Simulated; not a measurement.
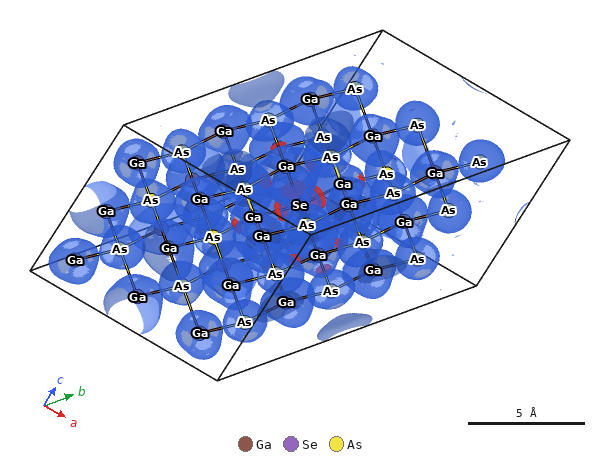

Se on an arsenic site in GaAs (54-site supercell, charge +1 at the neutral defect's positions). Change of density from the neutral defect, for each electron removed, positive where density is lost: blue surfaces at +0.0015 and red ones at −0.0015 1/Å³, in the supercell (defect at the centre) seen at an oblique angle (the regions close to the nuclei are left out). Cores are masked to 0.8 Å (Ga), 0.8 Å (Se) and 0.8 Å (As).

Host space group F-43m; k mesh 1×1×1 (Γ alone, too coarse to place levels well against the band edges), Gaussian smearing of 0.05 eV; spin-polarised; the charge is compensated by a uniform background, with no correction for the cell's size. The defect started at one place with small seeded moments; other sites and spin states weren't tried.

Theory: DFT PBE, scalar-relativistic, plane waves, PAW.

In a PAW calculation such maps are meaningful between the atoms, not at the nuclei.

**Where does the charge come from or go?**

The map is the change of the whole density, so it holds the host's screening as well as the carrier: under 10 % of it stands above the even share that like atoms far from the site hold, and about 15 % lies on the five atoms within 2.6 Å of the site, out of 54.
- Shares are sums over atomic cells sized by the Bader volumes.
- Neither charge state keeps a moment in this calculation; in the one with an odd electron count both spins share partly filled bands, which isn't shown to be the ground state.
- The neutral cell has no gap at its Fermi level: its highest electrons sit in a partly filled band, so moments needn't be whole; PBE's narrow gaps, its spreading of carriers and the small cell can add to this.

Run times: 82 s (charged defect), 3.9 s (perfect supercell) and 86 s (neutral defect), on 8 threads of Intel(R) Xeon(R) 6975P-C (Granite Rapids), on a shared host.
